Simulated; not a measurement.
# CsBe3Ag: one candidate of a structure search, part 3 of 3

Aim: relax a trial structure of CsBe3Ag and see where it ends, then test the end with a random kick.

DFT PBE, scalar-relativistic, plane waves, PAW.

## 8. Kicked and relaxed without symmetry

Atoms are moved at random (σ = 0.15 Å a coordinate) and the cell is strained at random (σ = 1.5 % a component).

input.yaml

```yaml
crystal:
  lattice:
    - [-0.0501757273, 4.8353156025, 0.061494698]
    - [-0.1191723293, 0.061494698, 4.7757147552]
    - [9.4825159182, -0.1003514546, -0.2383446585]
  atoms:
    - { symbol: Cs, position: [0.4739000691, 0.4909707957, 0.2583944942] }
    - { symbol: Cs, position: [0.4510064318, 0.4556749402, 0.762694451] }
    - { symbol: Be, position: [0.0359126118, -0.0224748939, 0.244155162] }
    - { symbol: Be, position: [-0.0524618542, 0.017878726, 0.7490561149] }
    - { symbol: Be, position: [0.0157575731, 0.5472914109, -0.0084770298] }
    - { symbol: Be, position: [0.0243559285, 0.4933031705, 0.511090726] }
    - { symbol: Be, position: [0.5165688039, 0.0402011847, 0.0153620908] }
    - { symbol: Be, position: [0.4962424017, -0.0011175596, 0.4799279202] }
    - { symbol: Ag, position: [0.0018675617, -0.0228864582, 0.0054613827] }
    - { symbol: Ag, position: [0.0368504725, 0.0011586838, 0.482334688] }
basis:
  ecutwfc: 420
kpoints:
  mp_grid: { grid: [6, 6, 4] }
hamiltonian:
  xc: pbe
scf:
  occupations: { method: gaussian, width: 0.2 }
  lower_state_search: "off"
output:
  forces: true
  stress: true
  eigenvalues: true
relax:
  adjacent_minimum: "off"
  f_tol: 0.025
  max_steps: 60
  cell: { stress_tol: 0.25 }
```

Command:

```console
dft run input.yaml --threads 1 --pin off --max-ram 2560MiB --backend cpu --events-out ev --progress --plain --runs-dir out
```

Log:

```text
Warning: RAYON_NUM_THREADS=1 ignored (pool sized by the plan → 1); use --threads N
Engine: dft, x86_64-unknown-linux-gnu
Pseudopotentials: kind: paw
Pseudopotential: Cs, paw, valence charge 9, recommended cutoff 420 eV (normal), Cs.paw
Pseudopotential: Be, paw, valence charge 2, recommended cutoff 420 eV (normal), Be.paw
Pseudopotential: Ag, paw, valence charge 19, recommended cutoff 420 eV (normal), Ag.paw
Functional definition: PBE
  parameter kappa = 0.804
  parameter beta = 0.06672455060314922
  exchange = pbe_x(kappa = kappa, mu = beta*pi^2/3)
  correlation = pbe_c(beta = beta)
Crystal: 10 atoms, lattice volume = 218.775 Å³
Basis set: ecut = 420 eV, 4249 PW (Γ), exchange–correlation on 72×64×128 points (8 copies of the dense FFT grid, shifted against one another)
Bands: 44, of which v1, the nominal top of the filled ones, is band 34 counted from 1 (33 counted from 0)
Symmetry: 1 space group operations
Space group: P1 (ITA 1), of the structure as read, at distance tolerance 6.0e-5 Å
k-points: 76 of 144 (time reversal used)
Non-local potential: Cs, projectors of the file, l = 0: 3, l = 1: 2, l = 2: 2, l = 3: 2
Non-local potential: Be, projectors of the file, l = 0: 2, l = 1: 2, l = 2: 1
Non-local potential: Ag, projectors of the file, l = 0: 3, l = 1: 2, l = 2: 2, l = 3: 1
PAW form: soft (Blöchl's): semilocal exchange-correlation on the pseudo side does not see the compensation charge
PAW one-centre angular grid: Cs, 194 points (default); XC on 64 Gauss nodes
PAW one-centre angular grid: Be, 110 points (default); XC on 64 Gauss nodes
PAW one-centre angular grid: Ag, 590 points (default); XC on 64 Gauss nodes
Initial density: superposition of atomic densities (neutral atoms: chi_scale 0, normalization atom), corrected by the library's trained network
Initial wavefunctions: pseudopotential atomic-orbital guess
Functional: x = pbe(κ = 0.804, μ = 0.2195149727645171), c = pbe(β = 0.06672455060314922)
SCF iter   1: F=—  HF=-27069.343070 eV  |F-HF|=—  |Δ(HF+E_count)|=         —  Δρ=5.84e-3  dr2=1.22e-1  ethr=1.77e-3  ⟨swp⟩=9.9  Hψ=16552  notcnv=0
preconditioner: auto → Kerker (q_TF=auto, 2.245 Å⁻¹)  [metal: Δε(μ)=0.033 eV  Ē_g=7.445 eV  σ=0.200 eV  W_gap=0.09  n_scr=40 (ndim 8)  ℏωp=17.4 eV  f_vac=0.000  D(μ)=2.29/eV (n_scr^D=8)]
SCF iter   2: F=—  HF=-27069.325683 eV  |F-HF|=—  |Δ(HF+E_count)|=   1.74e-2  Δρ=2.33e-3  dr2=3.71e-2  ethr=1.80e-4  ⟨swp⟩=2.0  Hψ=4731  notcnv=0
SCF iter   3: F=—  HF=-27069.322651 eV  |F-HF|=—  |Δ(HF+E_count)|=   3.03e-3  Δρ=1.36e-3  dr2=1.57e-2  ethr=5.45e-5  ⟨swp⟩=1.0  Hψ=3134  notcnv=0
SCF iter   4: F=—  HF=-27069.320496 eV  |F-HF|=—  |Δ(HF+E_count)|=   2.16e-3  Δρ=3.66e-4  dr2=7.82e-4  ethr=2.32e-5  ⟨swp⟩=2.0  Hψ=3591  notcnv=0
SCF iter   5: F=—  HF=-27069.320505 eV  |F-HF|=—  |Δ(HF+E_count)|=   8.89e-6  Δρ=1.29e-4  dr2=6.96e-5  ethr=1.15e-6  ⟨swp⟩=2.1  Hψ=4569  notcnv=0
SCF iter   6: F=—  HF=-27069.320514 eV  |F-HF|=—  |Δ(HF+E_count)|=   9.29e-6  Δρ=7.93e-5  dr2=1.80e-5  ethr=1.02e-7  ⟨swp⟩=2.0  Hψ=5056  notcnv=0
SCF iter   7: F=—  HF=-27069.320512 eV  |F-HF|=—  |Δ(HF+E_count)|=   1.87e-6  Δρ=4.20e-5  dr2=5.60e-6  ethr=2.64e-8  ⟨swp⟩=2.0  Hψ=5243  notcnv=0
SCF iter   8: F=—  HF=-27069.320511 eV  |F-HF|=—  |Δ(HF+E_count)|=   5.90e-7  Δρ=1.25e-5  dr2=9.29e-7  ethr=8.23e-9  ⟨swp⟩=2.0  Hψ=3719  notcnv=0
SCF iter   9: F=-27069.320511 eV  HF=-27069.320511 eV  |F-HF|=3.01e-8  |Δ(HF+E_count)|=   3.50e-8  Δρ=2.95e-6  dr2=5.52e-8  ethr=1.47e-10  ⟨swp⟩=9.4  Hψ=16250  notcnv=0
SCF 1 converged in 9 iterations: F = -27069.320511 eV  dr2 = 5.52e-8
relax step   1: F+E_penalty+E_count = -27069.32051142 eV  Δ(F+E_penalty+E_count) = +0.000e0 eV  max|allowed force component| = 2.366e0 eV/Å  Δτ_max = 0.0000 Å  P = +0.010 GPa  Ω = 218.775 Å³  (9 SCF iters, dr2 threshold 1.00e-7 eV, accepted)
Crystal: 10 atoms, lattice volume = 213.345 Å³
Basis set: ecut = 420 eV, 4151 PW (Γ), exchange–correlation on 72×64×128 points (8 copies of the dense FFT grid, shifted against one another)
Initial density: handed on by an earlier stage of this run
Initial wavefunctions: those handed on with the density
iter 1 solved again at ethr=4.35e-4 eV; its pass at ethr=3.10e-3 eV (dr2=2.96e-1 eV) is discarded
SCF iter   1: F=—  HF=-27070.250999 eV  |F-HF|=—  |Δ(HF+E_count)|=         —  Δρ=1.13e-2  dr2=3.01e-1  ethr=4.35e-4  ⟨swp⟩=1.0  Hψ=17082  notcnv=0
preconditioner: auto → Kerker (q_TF=auto, 2.255 Å⁻¹)  [metal: Δε(μ)=0.010 eV  Ē_g=7.510 eV  σ=0.200 eV  W_gap=0.03  n_scr=40 (ndim 8)  ℏωp=17.6 eV  f_vac=0.000  D(μ)=2.01/eV (n_scr^D=2)]
SCF iter   2: F=—  HF=-27070.181387 eV  |F-HF|=—  |Δ(HF+E_count)|=   6.96e-2  Δρ=5.54e-3  dr2=7.14e-2  ethr=4.35e-4  ⟨swp⟩=2.0  Hψ=4125  notcnv=0
SCF iter   3: F=—  HF=-27070.167051 eV  |F-HF|=—  |Δ(HF+E_count)|=   1.43e-2  Δρ=2.32e-3  dr2=1.27e-2  ethr=1.05e-4  ⟨swp⟩=2.2  Hψ=4989  notcnv=0
SCF iter   4: F=—  HF=-27070.165368 eV  |F-HF|=—  |Δ(HF+E_count)|=   1.68e-3  Δρ=7.67e-4  dr2=2.19e-3  ethr=1.87e-5  ⟨swp⟩=2.3  Hψ=4796  notcnv=0
SCF iter   5: F=—  HF=-27070.165003 eV  |F-HF|=—  |Δ(HF+E_count)|=   3.65e-4  Δρ=1.84e-4  dr2=2.08e-4  ethr=3.23e-6  ⟨swp⟩=2.2  Hψ=4916  notcnv=0
SCF iter   6: F=—  HF=-27070.165021 eV  |F-HF|=—  |Δ(HF+E_count)|=   1.82e-5  Δρ=8.07e-5  dr2=1.94e-5  ethr=3.05e-7  ⟨swp⟩=2.1  Hψ=5011  notcnv=0
SCF iter   7: F=—  HF=-27070.165021 eV  |F-HF|=—  |Δ(HF+E_count)|=   5.60e-7  Δρ=5.92e-5  dr2=8.73e-6  ethr=2.85e-8  ⟨swp⟩=2.0  Hψ=5683  notcnv=0
SCF iter   8: F=-27070.165020 eV  HF=-27070.165020 eV  |F-HF|=3.99e-7  |Δ(HF+E_count)|=   1.23e-6  Δρ=1.07e-5  dr2=6.55e-7  ethr=1.47e-9  ⟨swp⟩=6.2  Hψ=14780  notcnv=0
SCF 2 converged in 8 iterations: F = -27070.165020 eV  dr2 = 6.55e-7
relax step   2: F+E_penalty+E_count = -27070.16501969 eV  Δ(F+E_penalty+E_count) = -8.445e-1 eV  max|allowed force component| = 1.253e0 eV/Å  Δτ_max = 0.1950 Å  P = -0.168 GPa  Ω = 213.345 Å³  energy of the carried Pulay correction = +6.357e-4 eV  (8 SCF iters, dr2 threshold 1.00e-6 eV, accepted)
Crystal: 10 atoms, lattice volume = 211.016 Å³
Basis set: ecut = 420 eV, 4155 PW (Γ), exchange–correlation on 72×64×128 points (8 copies of the dense FFT grid, shifted against one another)
iter 1 solved again at ethr=2.59e-4 eV; its pass at ethr=3.10e-3 eV (dr2=1.76e-1 eV) is discarded
SCF iter   1: F=—  HF=-27070.479919 eV  |F-HF|=—  |Δ(HF+E_count)|=         —  Δρ=9.50e-3  dr2=1.78e-1  ethr=2.59e-4  ⟨swp⟩=1.0  Hψ=16886  notcnv=0
preconditioner: auto → Kerker (q_TF=auto, 2.259 Å⁻¹)  [metal: Δε(μ)=0.100 eV  Ē_g=7.557 eV  σ=0.200 eV  W_gap=0.28  n_scr=38 (ndim 8)  ℏωp=17.7 eV  f_vac=0.000  D(μ)=1.87/eV (n_scr^D=2)]
SCF iter   2: F=—  HF=-27070.441046 eV  |F-HF|=—  |Δ(HF+E_count)|=   3.89e-2  Δρ=4.86e-3  dr2=4.42e-2  ethr=2.59e-4  ⟨swp⟩=2.0  Hψ=4119  notcnv=0
SCF iter   3: F=—  HF=-27070.434991 eV  |F-HF|=—  |Δ(HF+E_count)|=   6.06e-3  Δρ=1.91e-3  dr2=7.54e-3  ethr=6.51e-5  ⟨swp⟩=2.4  Hψ=5428  notcnv=0
SCF iter   4: F=—  HF=-27070.434280 eV  |F-HF|=—  |Δ(HF+E_count)|=   7.11e-4  Δρ=6.66e-4  dr2=1.61e-3  ethr=1.11e-5  ⟨swp⟩=2.0  Hψ=5175  notcnv=0
SCF iter   5: F=—  HF=-27070.434102 eV  |F-HF|=—  |Δ(HF+E_count)|=   1.78e-4  Δρ=1.73e-4  dr2=2.17e-4  ethr=2.36e-6  ⟨swp⟩=2.4  Hψ=4675  notcnv=0
SCF iter   6: F=—  HF=-27070.434452 eV  |F-HF|=—  |Δ(HF+E_count)|=   3.50e-4  Δρ=4.85e-5  dr2=1.77e-5  ethr=3.19e-7  ⟨swp⟩=2.1  Hψ=4232  notcnv=0
SCF iter   7: F=—  HF=-27070.434452 eV  |F-HF|=—  |Δ(HF+E_count)|=   5.10e-7  Δρ=1.45e-5  dr2=1.68e-6  ethr=2.60e-8  ⟨swp⟩=2.2  Hψ=5061  notcnv=0
SCF iter   8: F=-27070.434451 eV  HF=-27070.434452 eV  |F-HF|=2.92e-7  |Δ(HF+E_count)|=   6.88e-8  Δρ=1.13e-5  dr2=3.73e-7  ethr=1.47e-9  ⟨swp⟩=6.8  Hψ=13329  notcnv=0
SCF 3 converged in 8 iterations: F = -27070.434451 eV  dr2 = 3.73e-7
relax step   3: F+E_penalty+E_count = -27070.43445133 eV  Δ(F+E_penalty+E_count) = -2.694e-1 eV  max|allowed force component| = 3.175e-2 eV/Å  Δτ_max = 0.1574 Å  P = -0.160 GPa  Ω = 211.016 Å³  energy of the carried Pulay correction = +9.133e-4 eV  (8 SCF iters, dr2 threshold 1.00e-6 eV, accepted)
Crystal: 10 atoms, lattice volume = 210.258 Å³
Basis set: ecut = 420 eV, 4145 PW (Γ), exchange–correlation on 72×64×128 points (8 copies of the dense FFT grid, shifted against one another)
iter 1 solved again at ethr=3.71e-5 eV; its pass at ethr=3.10e-3 eV (dr2=2.52e-2 eV) is discarded
SCF iter   1: F=—  HF=-27070.446402 eV  |F-HF|=—  |Δ(HF+E_count)|=         —  Δρ=3.27e-3  dr2=2.60e-2  ethr=3.71e-5  ⟨swp⟩=1.3  Hψ=15351  notcnv=0
preconditioner: auto → Kerker (q_TF=auto, 2.260 Å⁻¹)  [metal: Δε(μ)=0.115 eV  Ē_g=7.590 eV  σ=0.200 eV  W_gap=0.32  n_scr=38 (ndim 8)  ℏωp=17.7 eV  f_vac=0.000  D(μ)=1.87/eV (n_scr^D=2)]
SCF iter   2: F=—  HF=-27070.439365 eV  |F-HF|=—  |Δ(HF+E_count)|=   7.04e-3  Δρ=1.61e-3  dr2=5.81e-3  ethr=3.71e-5  ⟨swp⟩=2.0  Hψ=4095  notcnv=0
SCF iter   3: F=—  HF=-27070.437769 eV  |F-HF|=—  |Δ(HF+E_count)|=   1.60e-3  Δρ=5.76e-4  dr2=5.63e-4  ethr=8.54e-6  ⟨swp⟩=2.1  Hψ=5295  notcnv=0
SCF iter   4: F=—  HF=-27070.437715 eV  |F-HF|=—  |Δ(HF+E_count)|=   5.40e-5  Δρ=2.34e-4  dr2=1.03e-4  ethr=8.28e-7  ⟨swp⟩=2.0  Hψ=5159  notcnv=0
SCF iter   5: F=—  HF=-27070.438163 eV  |F-HF|=—  |Δ(HF+E_count)|=   4.48e-4  Δρ=7.77e-5  dr2=1.52e-5  ethr=1.51e-7  ⟨swp⟩=2.1  Hψ=5156  notcnv=0
SCF iter   6: F=—  HF=-27070.438162 eV  |F-HF|=—  |Δ(HF+E_count)|=   5.73e-7  Δρ=1.78e-5  dr2=1.04e-6  ethr=2.24e-8  ⟨swp⟩=2.5  Hψ=5226  notcnv=0
SCF iter   7: F=-27070.438162 eV  HF=-27070.438162 eV  |F-HF|=1.44e-7  |Δ(HF+E_count)|=   4.62e-8  Δρ=9.46e-6  dr2=2.11e-7  ethr=6.31e-10  ⟨swp⟩=5.8  Hψ=12368  notcnv=0
SCF 4 converged in 7 iterations: F = -27070.438162 eV  dr2 = 2.11e-7
relax step   4: F+E_penalty+E_count = -27070.43816230 eV  Δ(F+E_penalty+E_count) = -3.711e-3 eV  max|allowed force component| = 6.053e-3 eV/Å  Δτ_max = 0.0503 Å  P = -0.006 GPa  Ω = 210.258 Å³  energy of the carried Pulay correction = +1.004e-3 eV  (7 SCF iters, dr2 threshold 4.29e-7 eV, accepted)
Basis set: ecut = 420 eV, 4145 PW (Γ), exchange–correlation on 64×64×128 points (8 copies of the dense FFT grid, shifted against one another)
Initial wavefunctions: pseudopotential atomic-orbital guess (no wavefunctions were taken with the density)
iter 1 solved again at ethr=5.01e-7 eV; its pass at ethr=3.10e-3 eV (dr2=3.41e-4 eV) is discarded
SCF iter   1: F=—  HF=-27070.436421 eV  |F-HF|=—  |Δ(HF+E_count)|=         —  Δρ=6.65e-5  dr2=1.73e-6  ethr=5.01e-7  ⟨swp⟩=3.2  Hψ=25314  notcnv=0
preconditioner: auto → Kerker (q_TF=auto, 2.260 Å⁻¹)  [metal: Δε(μ)=0.113 eV  Ē_g=7.601 eV  σ=0.200 eV  W_gap=0.31  n_scr=38 (ndim 8)  ℏωp=17.7 eV  f_vac=0.000  D(μ)=1.87/eV (n_scr^D=2)]
SCF iter   2: F=—  HF=-27070.437238 eV  |F-HF|=—  |Δ(HF+E_count)|=   8.16e-4  Δρ=3.28e-5  dr2=4.56e-7  ethr=2.54e-9  ⟨swp⟩=2.0  Hψ=5730  notcnv=0
SCF iter   3: F=—  HF=-27070.437239 eV  |F-HF|=—  |Δ(HF+E_count)|=   9.98e-7  Δρ=9.63e-6  dr2=7.56e-8  ethr=6.70e-10  ⟨swp⟩=2.0  Hψ=4611  notcnv=0
SCF iter   4: F=—  HF=-27070.437239 eV  |F-HF|=—  |Δ(HF+E_count)|=   6.39e-8  Δρ=1.37e-6  dr2=7.70e-9  ethr=1.11e-10  ⟨swp⟩=2.0  Hψ=5280  notcnv=0
SCF iter   5: F=-27070.437239 eV  HF=-27070.437239 eV  |F-HF|=8.95e-10  |Δ(HF+E_count)|=   1.43e-9  Δρ=4.06e-7  dr2=1.41e-9  ethr=3.68e-12  ⟨swp⟩=6.5  Hψ=12265  notcnv=0
SCF 5 converged in 5 iterations: F = -27070.437239 eV  dr2 = 1.41e-9
relax step   5: F+E_penalty+E_count = -27070.43723892 eV  Δ(F+E_penalty+E_count) = +9.234e-4 eV  max|allowed force component| = 6.071e-3 eV/Å  Δτ_max = 0.0000 Å  P = -0.007 GPa  Ω = 210.258 Å³  stress off target by 3.75e-2 GPa  SCF on the basis re-selected at this cell (its energy is not comparable with the rows above)  (5 SCF iters)
basis re-selected at this cell: Δ(F+E_penalty+E_count) = +9.234e-4 eV, ΔP = -0.001 GPa vs the last step (what re-selecting the basis moved, of the pressure what is left beyond the Pulay correction that the steps carried, after the strain that the cell walked since its last selection, with what the two solves' SCF thresholds leave and, on support functions, any second-order correction that the steps lacked; it is no measure of the basis error at this ecutwfc). The dense FFT grid was sized anew with the basis: this SCF ran on 32×32×64 points, the steps before it on 36×32×64, so part of this shift can come from that change (see relax.cell in the input reference). This SCF's stress stands 3.75e-2 GPa from its target on what of the cell is left free (relax.cell.stress_tol is 2.50e-1 GPa) and its largest allowed force component is 6.07e-3 eV/Å (relax.f_tol is 2.50e-2 eV/Å): within both
SCF converged after 5 iterations
Free energy (F): -27070.437239 eV
Harris-Foulkes:  -27070.437239 eV  (|F-HF|=8.95e-10)
Internal energy: -27070.399783 eV  (E = F + TS)
E sigma→0 (E₀):  -27070.418511 eV
Entropy (-TS):   -0.037455 eV (-3.746 meV/atom)
Fermi energy:    7.322141 eV
--- Per-component energies (eV) ---
  E_band       = -905.290030
  E_kinetic    = 1430.110681
  E_local      = -8238.412551  (includes V_loc(G=0)·N_el)
  E_nonlocal   = 240.832011
  E_hartree    = 3677.297491
  E_xc         = -828.223317
  E_vxc        = -836.699919  (∫ρ·V_xc dr)
  E_paw        = -18283.784991  (= ΣΔE_a)
  E_vpaw       = -855.716558  (= ΣTr[D̂ρ^β])
  E_aug_tail   = 0.000620  (compensation charges beyond the density's cutoff)
  E_ewald      = -5068.219728
  E_smearing   = -0.037455  (= −TS)
  E_closure    = 0.000000  (closes the sum)
  Σ components = -27070.437239   (vs F -27070.437239, Δ=0.00e0)
--- Forces (eV/Å), atoms counted from 1 ---
  atom   1  Cs    -0.00029556     0.00219645     0.00078460
  atom   2  Cs    -0.00087477     0.00098715     0.00203578
  atom   3  Be    -0.00047512     0.00185442     0.00268284
  atom   4  Be     0.00269038     0.00063945     0.00056593
  atom   5  Be    -0.00036939     0.00012452    -0.00607061
  atom   6  Be    -0.00153372    -0.00037323     0.00017311
  atom   7  Be    -0.00239898    -0.00138275     0.00010588
  atom   8  Be     0.00093744    -0.00143514     0.00123993
  atom   9  Ag     0.00128549    -0.00129658    -0.00227580
  atom  10  Ag     0.00103495    -0.00131445     0.00076016
  max |Σ_I F_I| component: 1.82e-6 eV/Å
--- Stress (GPa, compression-positive) ---
       -0.000115       0.007851       0.007451
        0.007851      -0.033866      -0.008222
        0.007451      -0.008222       0.011952
  P = ⅓ Tr σ = -0.0073 GPa (-0.073 kbar)
--- Band table (eV; the first three rows and the last of 76) ---
  k-point 0: bands = ["-85.9890", "-85.9878", "-49.3905", "-49.3900", "-49.3895", "-49.3889", "-49.3876", "-49.3863", "-14.5917", "-14.5704", "-2.2027", "-1.5491", "-1.5476", "-1.5470", "-1.4853", "-1.4847", "0.9916", "1.2653", "1.2696", "1.3034", "1.4019", "1.9575", "1.9583", "2.0039", "2.0060", "2.0066", "2.0125", "2.6705", "3.5240", "6.5655", "6.5689", "6.8636", "6.8668", "6.8681", "7.4850", "7.4907", "7.8166", "9.0389", "10.3426", "10.3459", "10.4949", "10.4951", "10.4993", "10.8769"]
  k-point 1: bands = ["-85.9890", "-85.9878", "-49.3905", "-49.3900", "-49.3895", "-49.3889", "-49.3876", "-49.3863", "-14.5886", "-14.5736", "-2.1239", "-1.6680", "-1.5386", "-1.5380", "-1.4946", "-1.4939", "1.1724", "1.2709", "1.2902", "1.2978", "1.3835", "1.9640", "1.9648", "1.9983", "1.9990", "2.0052", "2.0112", "2.2179", "4.1051", "6.1065", "6.6217", "6.6250", "6.8357", "6.8390", "7.5223", "7.7436", "8.1414", "9.2323", "10.0224", "10.1699", "10.1745", "10.2263", "10.2730", "10.2768"]
  k-point 2: bands = ["-85.9890", "-85.9878", "-49.3905", "-49.3900", "-49.3895", "-49.3889", "-49.3876", "-49.3863", "-14.5811", "-14.5810", "-1.9150", "-1.9145", "-1.5168", "-1.5167", "-1.5163", "-1.5159", "1.2839", "1.2846", "1.3367", "1.3384", "1.6248", "1.6256", "1.9801", "1.9807", "1.9812", "1.9820", "2.0078", "2.0086", "5.0699", "5.0702", "6.7421", "6.7428", "6.7453", "6.7463", "7.6145", "7.6161", "9.0357", "9.0364", "9.6941", "9.6948", "10.0743", "10.0746", "10.0780", "10.0786"]
  k-point 75: bands = ["-85.9890", "-85.9878", "-49.3903", "-49.3898", "-49.3893", "-49.3888", "-49.3876", "-49.3863", "-14.5399", "-14.5398", "-1.9483", "-1.9473", "-1.9466", "-1.9463", "-1.6714", "-1.6710", "1.3576", "1.3594", "1.4223", "1.4232", "1.8303", "1.8311", "1.8955", "1.8964", "1.8966", "1.8977", "2.6735", "2.6740", "4.7854", "4.7862", "4.7881", "4.7889", "5.9452", "5.9458", "7.6884", "7.6891", "8.7675", "8.7682", "8.7700", "8.7708", "11.7889", "11.7927", "11.7937", "11.7951"]
--- Relaxed structure (4 steps of the walk, 4 accepted, 1 SCFs on fresh bases) ---
  F+E_penalty+E_count = -27070.43723892 eV   max|allowed force component| = 6.071e-3 eV/Å   (the final SCF, on the basis selected at the relaxed cell)
  cell:  # Å, volume = 210.2583 Å³
    - [-0.0008095625585036288, 4.719825523107443, 0.0008404366166379629]
    - [-0.000809190644065913, 0.0008683703950099347, 4.717723168817782]
    - [9.44267007316683, -0.0015796138453929463, -0.0014243517476452972]
  atoms:
    - { symbol: Cs, position: [0.4992542893140305, 0.4990916360421593, 0.2502382816851413] }
    - { symbol: Cs, position: [0.499406667674015, 0.4990801240026222, 0.750264406789084] }
    - { symbol: Be, position: [-0.0006351542746700707, -0.0008245914950765678, 0.24963285918071468] }
    - { symbol: Be, position: [-0.00045621498672328525, -0.0006381656250722897, 0.7495785105732803] }
    - { symbol: Be, position: [-0.00043241533172402044, 0.5041213789804699, 0.00016189083084240213] }
    - { symbol: Be, position: [-0.0003589678563673244, 0.4987104983909352, 0.500244765489673] }
    - { symbol: Be, position: [0.5009525857881305, -0.00015210098595169535, 0.00029703892774363225] }
    - { symbol: Be, position: [0.5010234411673159, -0.0011112615705368128, 0.5000817973182718] }
    - { symbol: Ag, position: [0.0005928558943679428, 0.0029533312435713857, -0.0002459844752522404] }
    - { symbol: Ag, position: [0.0006529125116251464, -0.001230848883120241, 0.49974643368050187] }
```

It took 3.4 min on 1 thread of Intel Xeon 6975P-C (Granite Rapids), shared host; peak memory 0.87 GiB.

The steps of the relaxation:

```csv
step,E - E(step 1) (eV/cell),largest force component (eV/Å),pressure (GPa),volume (Å³)
1,0.0000,2.3658,0.01,218.78
2,-0.8445,1.2526,-0.17,213.34
3,-1.1139,0.0317,-0.16,211.02
4,-1.1177,0.0061,-0.01,210.26
5,-1.1167,0.0061,-0.01,210.26
```

Step 1 is the start. Step 5 repeats the geometry before it on a plane-wave basis chosen anew for that cell, so its energy need not be comparable with the rows above.

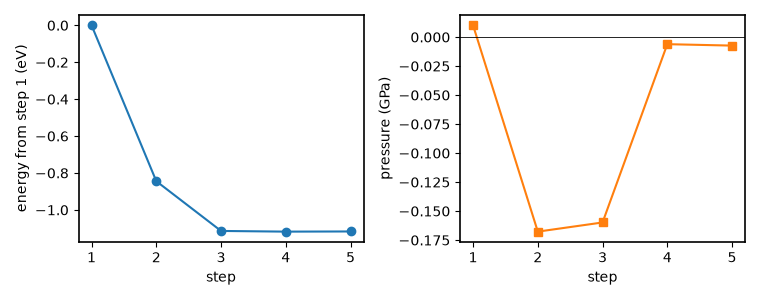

Energy and pressure along the relaxation.

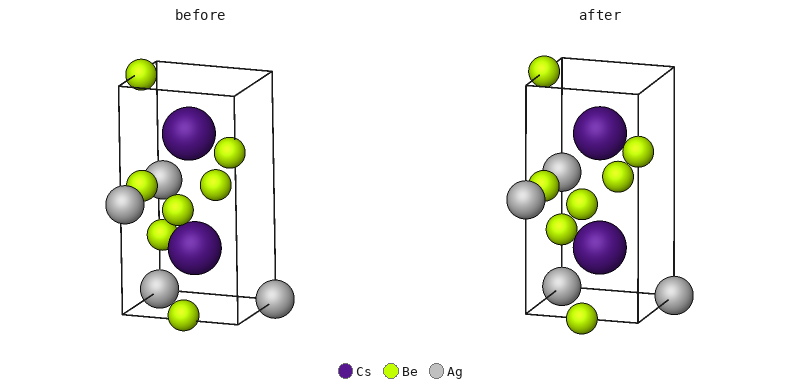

Before and after, at one scale.

|  | before | after | change |
| --- | --- | --- | --- |
| a (Å) | 4.836 | 4.720 | -2.4 % |
| b (Å) | 4.778 | 4.718 | -1.3 % |
| c (Å) | 9.486 | 9.443 | -0.5 % |
| α (°) | 92.88 | 90.02 | -3.1 % |
| β (°) | 91.22 | 90.02 | -1.3 % |
| γ (°) | 88.52 | 89.98 | +1.6 % |
| volume (Å³/atom) | 21.88 | 21.03 | -3.9 % |
| shortest distance (Å) | 2.051 | 2.353 | +14.8 % |
| space group (0.01 Å) | P1 | P1 | same |

Change from the reference: 0.0 meV/atom, +0.0 % in volume. At a tolerance of 0.1 Å, which suits this loose relaxation, its space group is Pm-3m.

## 9. What came out

The summary covers parts 1 to 3. Changes of volume or cell count from the first structure of part 1.

| quantity | value |
| --- | --- |
| symmetry at the end (tolerance 0.05 Å) | space group Pm-3m (No. 221) |
| conventional cell | a = 4.719 Å, b = 4.719 Å, c = 4.719 Å, α = 90.00°, β = 90.00°, γ = 90.00° |
| volume | 21.02 Å³/atom |
| energy over the elements | +0.88 eV/atom |
| gap on the mesh | none (metal) |

**Reading.** The symmetry goes from space group Fm-3m (No. 225) to space group Pm-3m (No. 221), and the volume per atom grows by 9.1 % from the first guess. With a positive formation energy it can't be a ground state. It survived the kick, though modes of other wave vectors, which need another repeat, weren't probed.
